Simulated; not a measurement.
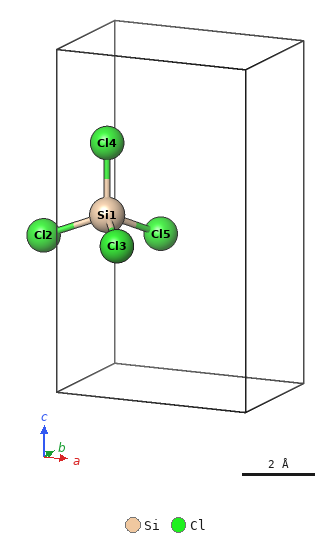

Fig. 1: The input geometry (ball-and-stick view of the cell of the calculation, with the vacuum cut short, seen slightly off an axis; atoms are numbered from 1 in the order of the input). Near neighbours in the crystal (not all of them lie inside the picture): Si has 4 Cl at 2.04 Å; Cl has 1 Si at 2.04 Å.

# SiCl$_{4}$: single-point calculation

System: SiCl$_{4}$ (molecule in a box, 5 atoms in the cell).
Method: DFT PBE+D3(BJ), scalar-relativistic, plane waves, PAW, no spin polarisation.

The structure derives from an entry of the Crystallography Open Database. It belongs to a series of runs on one base structure; here: the molecular layer at its places in the relaxed adsorbed structure. Figures and captions count atoms from 1; the log counts them from 0 in places.

## Input file
```yaml
crystal:
  lattice:
    - [7.2700394428, 0.0, 0.0]
    - [-3.6350197214, 6.296038844, 0.0]
    - [0.0, 0.0, 24.057608756]
  atoms:
    - { symbol: Si, position: [0.1655577235, 0.3327851526, 0.6121087187] }
    - { symbol: Cl, position: [-0.1369316248, 0.222065696, 0.58454397] }
    - { symbol: Cl, position: [0.2758297168, 0.1407882141, 0.5843985399] }
    - { symbol: Cl, position: [0.1652827949, 0.3333049852, 0.6967285412] }
    - { symbol: Cl, position: [0.356025263, 0.6347073128, 0.5841539062] }
basis:
  ecutwfc: 420
kpoints:
  mp_grid: { grid: [3, 3, 1] }
hamiltonian:
  xc: pbe
  dispersion: d3bj
scf:
  occupations: { method: gaussian, width: 0.05 }
output:
  forces: true
  eigenvalues: true
  write_density: true
  volumetric_format: npy
efield:
  axis: 3
  dipole_correction: true
  ramp_width: 0.04
```

Launch command:
```bash
dft run input.yaml --threads 2 --pin off --max-ram 5120MiB --backend cpu --events-out ev --progress --plain --runs-dir out
```

## Log
```
Engine: dft, aarch64-unknown-linux-gnu
Pseudopotentials: kind: paw
Pseudopotential: Si, paw, valence charge 4, recommended cutoff 420 eV (normal), Si.paw
Pseudopotential: Cl, paw, valence charge 7, recommended cutoff 420 eV (normal), Cl.paw
Functional definition: PBE
  parameter kappa = 0.804
  parameter beta = 0.06672455060314922
  exchange = pbe_x(kappa = kappa, mu = beta*pi^2/3)
  correlation = pbe_c(beta = beta)
Crystal: 5 atoms, lattice volume = 1101.176 Å³
Basis set: ecut = 420 eV, 21429 PW (Γ), exchange–correlation on 100×100×324 points (8 copies of the dense FFT grid, shifted against one another)
Bands: 21, of which v1, the nominal top of the filled ones, is band 16 counted from 1 (15 counted from 0)
Symmetry: 1 space group operations
Space group: P1 (ITA 1), of the structure as read, at distance tolerance 1.0e-4 Å
k-points: 5 of 9 (time reversal used)
Non-local potential: Si, projectors of the file, l = 0: 2, l = 1: 2, l = 2: 2
Non-local potential: Cl, projectors of the file, l = 0: 2, l = 1: 2, l = 2: 2
PAW form: soft (Blöchl's): semilocal exchange-correlation on the pseudo side does not see the compensation charge
PAW one-centre angular grid: Si, 110 points (default); XC on 64 Gauss nodes
PAW one-centre angular grid: Cl, 110 points (default); XC on 64 Gauss nodes
Initial density: superposition of atomic densities (neutral atoms: chi_scale 0, normalization atom), corrected by the library's trained network
Initial wavefunctions: pseudopotential atomic-orbital guess
Functional: x = pbe(κ = 0.804, μ = 0.2195149727645171), c = pbe(β = 0.06672455060314922)
SCF iter   1: F=—  HF=-4960.363486 eV  |F-HF|=—  |Δ(HF+E_count)|=         —  Δρ=3.70e-4  dr2=4.91e-3  ethr=1.77e-3  p=-0.013 e·Å  D=-2.16e-3 V/Å  ΔV_dip=0.05 eV  dr2_dipole=6.78e-5  V_vac-E_F(+/−)=5.23/5.18 eV  ⟨swp⟩=9.0  Hψ=743  notcnv=0
efield: sawtooth ramp at fractional position 0.1204 (placed from the atoms, in the widest stretch of the axis that holds none; the zero of the levels goes with the place), width 0.0400; the density the first Hamiltonian is built on has a dipole p = -0.013 e·Å; the dipole correction subtracts the counter field D = -2.16e-3 V/Å, which shifts the + side's vacuum level by +0.05 eV against the − side's; the planar-averaged density in the ramp window peaks in size at 6.5e-8 e/Å³
preconditioner: auto → Resta (q_TF=auto, 1.513 Å⁻¹)  ε∞=1.3  [insulator: Δε(μ)=5.621 eV  Ē_g=11.790 eV  σ=0.050 eV  W_gap=1.00  n_scr=64 (ndim 8)  ℏωp=6.3 eV  f_vac=0.813  D(μ)=0.00/eV (n_scr^D=0)  ε∞_Penn≈1.3  vacuum switching on, ρ_ref=1.0e-2 e/Å³]
SCF iter   2: F=—  HF=-4960.363801 eV  |F-HF|=—  |Δ(HF+E_count)|=   3.15e-4  Δρ=3.03e-4  dr2=2.37e-3  ethr=1.53e-5  p=-0.000 e·Å  D=-2.74e-5 V/Å  ΔV_dip=0.00 eV  dr2_dipole=1.31e-7  V_vac-E_F(+/−)=5.26/5.26 eV  ⟨swp⟩=2.2  Hψ=235  notcnv=0  defer=5
SCF iter   3: F=—  HF=-4960.363662 eV  |F-HF|=—  |Δ(HF+E_count)|=   1.40e-4  Δρ=1.11e-4  dr2=1.66e-4  ethr=7.42e-6  p=-0.000 e·Å  D=-3.11e-5 V/Å  ΔV_dip=0.00 eV  dr2_dipole=2.31e-6  V_vac-E_F(+/−)=5.26/5.26 eV  ⟨swp⟩=2.2  Hψ=148  notcnv=0  defer=5
SCF iter   4: F=—  HF=-4960.364816 eV  |F-HF|=—  |Δ(HF+E_count)|=   1.15e-3  Δρ=3.88e-5  dr2=5.45e-5  ethr=5.20e-7  p=0.004 e·Å  D=7.26e-4 V/Å  ΔV_dip=-0.02 eV  dr2_dipole=7.33e-8  V_vac-E_F(+/−)=5.28/5.29 eV  ⟨swp⟩=3.0  Hψ=191  notcnv=0  defer=5
SCF iter   5: F=—  HF=-4960.364910 eV  |F-HF|=—  |Δ(HF+E_count)|=   9.38e-5  Δρ=1.03e-5  dr2=3.43e-6  ethr=1.70e-7  p=0.005 e·Å  D=7.74e-4 V/Å  ΔV_dip=-0.02 eV  dr2_dipole=4.43e-8  V_vac-E_F(+/−)=5.28/5.30 eV  ⟨swp⟩=2.6  Hψ=161  notcnv=0  defer=5
SCF iter   6: F=—  HF=-4960.364910 eV  |F-HF|=—  |Δ(HF+E_count)|=   4.92e-8  Δρ=3.69e-6  dr2=3.62e-7  ethr=1.07e-8  p=0.005 e·Å  D=8.34e-4 V/Å  ΔV_dip=-0.02 eV  dr2_dipole=6.20e-9  V_vac-E_F(+/−)=5.28/5.30 eV  ⟨swp⟩=2.8  Hψ=152  notcnv=0  defer=5
SCF iter   7: F=-4960.364910 eV  HF=-4960.364910 eV  |F-HF|=3.75e-8  |Δ(HF+E_count)|=   7.56e-8  Δρ=8.53e-7  dr2=9.49e-9  ethr=3.13e-10  p=0.005 e·Å  D=8.18e-4 V/Å  ΔV_dip=-0.02 eV  dr2_dipole=6.74e-11  V_vac-E_F(+/−)=5.28/5.30 eV  ⟨swp⟩=14.4  Hψ=608  notcnv=0
SCF 1 converged in 7 iterations: F = -4960.364910 eV  dr2 = 9.49e-9
  greatest PAW one-centre occupation: 0.911 electrons in one spin orbital (limit 2), on the Cl atom at site 3 (counted from 0), in its partial waves of l = 0
```

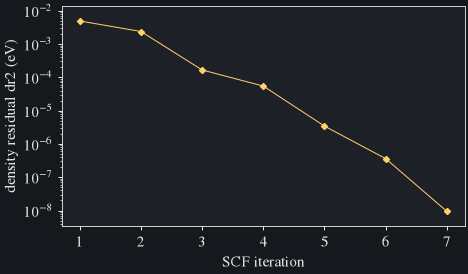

Fig. 2: Convergence of the self-consistent field: density residual dr2 against the SCF iteration. The residual falls at every step.

```
SCF converged after 7 iterations
Free energy (F): -4960.364910 eV
Harris-Foulkes:  -4960.364910 eV  (|F-HF|=3.75e-8)
Internal energy: -4960.364910 eV  (E = F + TS)
E sigma→0 (E₀):  -4960.364910 eV
Fermi energy:    -4.299507 eV
Dipole field:    D = 0.000823 V/Å  (p = 0.005008 e·Å, saw-weighted, corrected)
Work function:   Φ+ = 5.2802 eV   Φ− = 5.3000 eV
Levels:          The Fermi level and band energies are counted from a zero that moves with the ramp; work functions are not
--- Per-component energies (eV) ---
  E_band       = -374.340587
  E_kinetic    = 685.628551
  E_local      = -7566.944063  (includes V_loc(G=0)·N_el)
  E_nonlocal   = 137.863101
  E_hartree    = 3445.900291
  E_xc         = -482.424217
  E_vxc        = -533.068380  (∫ρ·V_xc dr)
  E_paw        = -3149.628172  (= ΣΔE_a)
  E_vpaw       = 10.361819  (= ΣTr[D̂ρ^β])
  E_aug_tail   = 0.000368  (compensation charges beyond the density's cutoff)
  E_efield     = 0.000002  (sawtooth field / dipole correction)
  E_vefield    = 0.017759  (∫n·V_field dr)
  E_ewald      = 1969.554552
  E_disp       = -0.315322  (pairwise vdW)
  E_smearing   = -0.000000  (= −TS)
  E_closure    = -0.000000  (closes the sum)
  Σ components = -4960.364910   (vs F -4960.364910, Δ=0.00e0)
--- Forces (eV/Å), atoms counted from 1 ---
  atom   1  Si    -0.02229602    -0.02064544     0.05064531
  atom   2  Cl     0.02591279     0.00798661    -0.02380269
  atom   3  Cl    -0.03335586     0.02749753    -0.01071010
  atom   4  Cl     0.01318464     0.00175515     0.00408239
  atom   5  Cl     0.01655533    -0.01659185    -0.02024226
  max |Σ_I F_I| component: 2.74e-5 eV/Å
--- Band table (eV; the first three rows and the last of 5) ---
  k-point 0: bands = ["-21.4203", "-20.2532", "-20.2443", "-20.2318", "-12.9113", "-10.1591", "-10.1239", "-10.1182", "-8.2068", "-8.2052", "-7.9864", "-7.8675", "-7.8617", "-7.1417", "-7.1354", "-7.1083", "-1.4907", "-0.0176", "0.0577", "0.2452", "0.2627"]
  k-point 1: bands = ["-21.4091", "-20.2775", "-20.2456", "-20.2259", "-12.8392", "-10.2245", "-10.0919", "-10.0806", "-8.2180", "-8.1627", "-8.0248", "-7.9449", "-7.8998", "-7.2108", "-7.1875", "-7.1278", "-1.0992", "0.1378", "0.2685", "0.3972", "0.5346"]
  k-point 2: bands = ["-21.4092", "-20.2703", "-20.2538", "-20.2247", "-12.8397", "-10.2236", "-10.0891", "-10.0836", "-8.2197", "-8.1609", "-8.0216", "-7.9452", "-7.9021", "-7.2101", "-7.1824", "-7.1337", "-1.1050", "0.1436", "0.2617", "0.3988", "0.5375"]
  k-point 4: bands = ["-21.4091", "-20.2773", "-20.2462", "-20.2255", "-12.8390", "-10.2272", "-10.0912", "-10.0783", "-8.2199", "-8.1619", "-8.0252", "-7.9448", "-7.9006", "-7.2130", "-7.1847", "-7.1266", "-1.0970", "0.1438", "0.2644", "0.3957", "0.5302"]
```

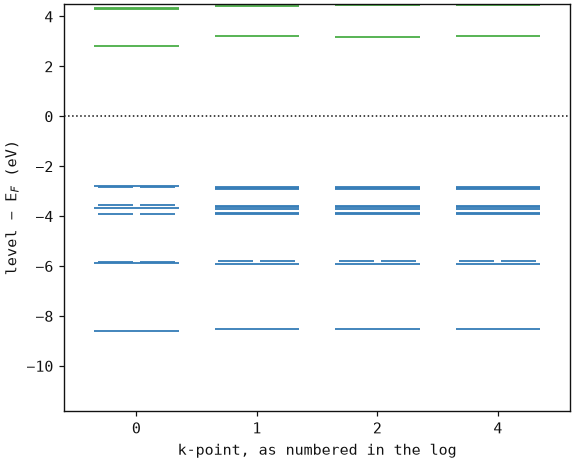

Fig. 3: Kohn–Sham levels near the Fermi level (dotted) at the few k-points that the log prints; levels within 0.02 eV of each other stand side by side. Among these points the highest filled and lowest empty levels are 5.62 eV apart, which is the gap on the mesh.

## Summary

| quantity | value |
| --- | --- |
| outcome | converged |
| electrons treated | 32 |
| free energy | −4960.3649 eV |
| Fermi energy | −4.300 eV |
| gap on the k-point mesh | 5.62 eV |
| largest force (length of the vector) | 0.059 eV/Å |
| hardware | 2 threads of Arm Neoverse V1, 24 GiB of memory available, shared host |
| wall time | 8.7 s (CPU time 17 s) |
| peak memory | 0.87 GiB |
